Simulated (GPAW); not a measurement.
# X-ray absorption near the K edge of Ga

Ga, monoclinic, space group P2₁/m (No. 11), with a = 2.778 Å, b = 3.282 Å, c = 4.210 Å and β = 108.6°. The absorbing Ga atom has ten Ga at 2.71 to 3.28 Å as nearest neighbours. GPAW gave the spectrum, with LDA and dipole transitions into the empty bands. One of the 12 atoms of the repeated cell carries a core hole, and the excited electron sits in the lowest empty state. Each line is drawn as a Gaussian of 1.82 eV full width that widens to 3.5 eV at 25 eV.

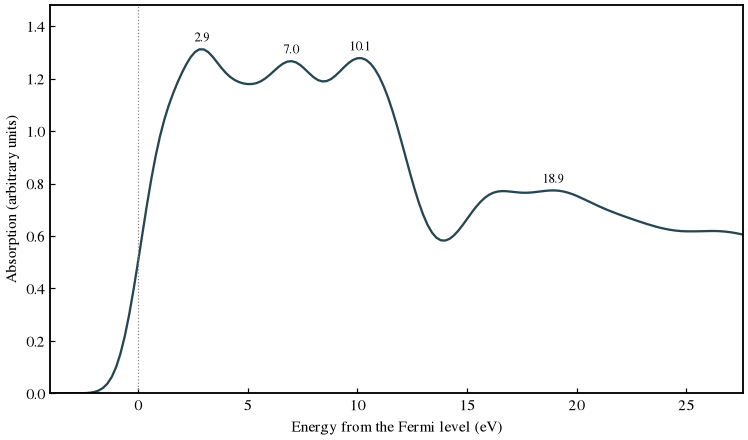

Since the electron starts in a 1s level, only empty states of p character at the Ga atom show. The highest maxima, equal to within 3 %, lie 2.9 and 10.1 eV above the Fermi level; further maxima stand at 7.0 eV and 18.9 eV. It climbs through half its greatest height at 0.3 eV. Only 6.6 Å part a hole from its images, so a larger cell could change the shape somewhat. Ga normally takes another structure (Cmce).

The underlying crystal structure is not the ambient form of Ga, or its cell was measured under non-ambient conditions.

Unless a measurement is named, the values are calculated.

Wall times of the underlying runs (GPAW, LDA, Ga, cutoff 430 eV), all on 2 MPI ranks of Arm Neoverse V1, shared host:

| run | atoms | k-mesh | spectrum's k-mesh | empty bands | core hole | wall time |
| --- | --- | --- | --- | --- | --- | --- |
| SCF | 2 | 9×8×6 | – | – | – | 12 s |
| core-level spectrum | 12 | 3×3×3 | 4×4×4 | 133 | XCH | 4.8 min |
